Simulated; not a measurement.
# Vibrational spectrum of crystalline HfS₂

HfS₂ in the trigonal space group P3̄m1, a = 3.557 Å and c = 5.680 Å. The plot shows phonons computed with LDA from force constants that density-functional perturbation theory gave on 3 × 3 × 2 wavevectors, at the computed lattice constants. The density of states beside it is slightly smoothed.

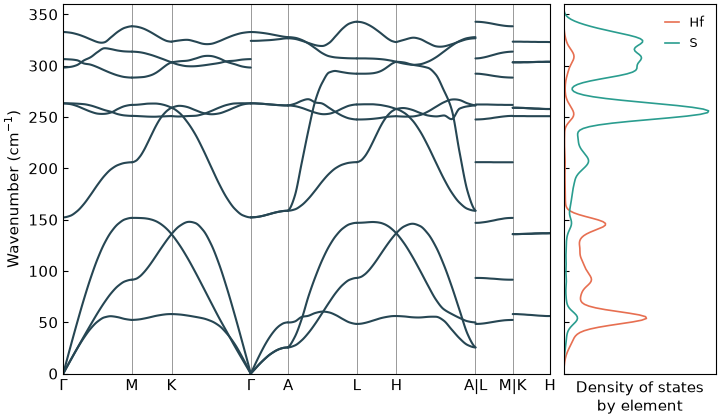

**Which of the acoustic branches coincide along a line from Γ?** Along Γ–A, for example, the two lowest branches coincide: they are the transverse acoustic pair, which reaches 25.5 cm⁻¹ at A.

**What do the slopes of the acoustic branches at Γ tell?** The slopes of the acoustic branches next to Γ give speeds of sound towards M of 2.3 km/s for the two transverse waves and 4.6 km/s for the longitudinal one.

**How many atoms does the primitive cell hold, judging by the number of branches?** Three: there are 9 branches, three for each atom.

**What is the highest frequency on the path, in cm⁻¹ and in meV?** 343 cm⁻¹, which is 42.5 meV.

In the lowest 30 % of the frequency range Hf has 86 % of the density of states, in the highest quarter S has 94 %.

Cost of the run (DFPT phonons, LDA, HfS2, 3 atoms, k-mesh 9×9×6, cutoff 420 eV, q-mesh 3×3×2): 24 s of wall time on 1 × NVIDIA GB200 (shared by up to 2 runs) with 18 threads of Arm Neoverse V2, shared host.
